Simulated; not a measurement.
# Monolayer T-MgBr2 in a field along the normal: induced dipole (PBEsol)

A gate puts a field across monolayer T-MgBr2. How large is the induced dipole, and what happens to the gap?

All values are computed: unnamed code, PBEsol, plane waves, no spin–orbit coupling; sawtooth field with a dipole correction, atoms held at their zero-field places, cell area 12.57 Å². The field is the one in the vacuum. Energy changes count from the zero-field run.

| field (V/Å) | dipole (e·Å) | energy change (meV) | gap on the path (eV) |
| --- | --- | --- | --- |
| 0.05 | 0.015 | -0.4 | 4.85 |
| 0.1 | ? | ? | ? |
| 0.2 | 0.061 | -6.1 | 4.82 |
| 0.3 | 0.091 | -13.7 | 4.80 |
| 0.4 | 0.122 | -24.4 | 4.75 |

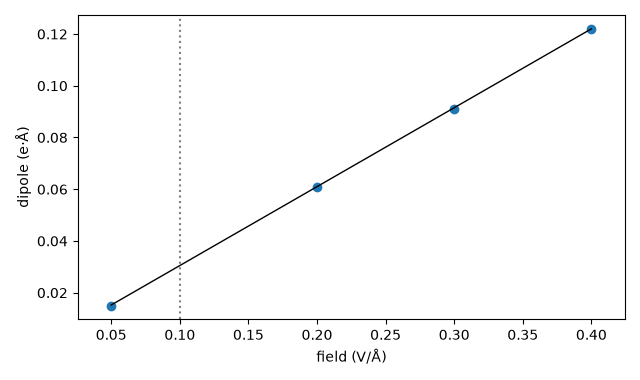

The shown rows (points), the fit (line) and the place of the withheld row (dotted).

**Fit.** A least-squares line through the shown values, as rounded, is dipole = 0.000 + 0.305 × field (V/Å); it misses them by 0.001 e·Å at most. The fit misses the rows by 0.000 e·Å on average, and their plain mean by 0.034 e·Å, so the fit does better. The slope is the electronic polarisability of the cell, α = 0.305 e·Å²/V. It also sets the energy, −αF²/2 for a sheet without a dipole of its own: -24.4 meV at 0.4 V/Å. From the weakest to the strongest field the gap on the path changes by -0.10 eV.

**The withheld row.** The prediction is 0.000 + 0.305 × (0.1) = 0.030 e·Å. The run gave dipole 0.030 e·Å, energy change -1.5 meV, gap on the path 4.84 eV. The miss in dipole is +0.000 e·Å, within the scatter of the fitted rows. The mean of the shown rows would have missed by -0.042 e·Å.

Ions don't move, so the lattice part of the screening is missing; semilocal functionals overestimate polarisabilities somewhat.

Measured cost of this study's runs, whether or not they are used above (MgBr2, 3 atoms, cutoff 420 eV), all on 4 threads of Arm Neoverse V1, shared host:

| run | level | k-mesh | runs | wall time |
| --- | --- | --- | --- | --- |
| relaxation of atoms | PBEsol+D3(BJ) | 6×6×1 | 1 | 2.5 s |
| SCF, states at listed k-points and DOS | PBEsol | 12×12×1 | 1 | 4.7 s |
| SCF and bands | PBEsol | 12×12×1 | 5 | 8.7 to 9.1 s each |
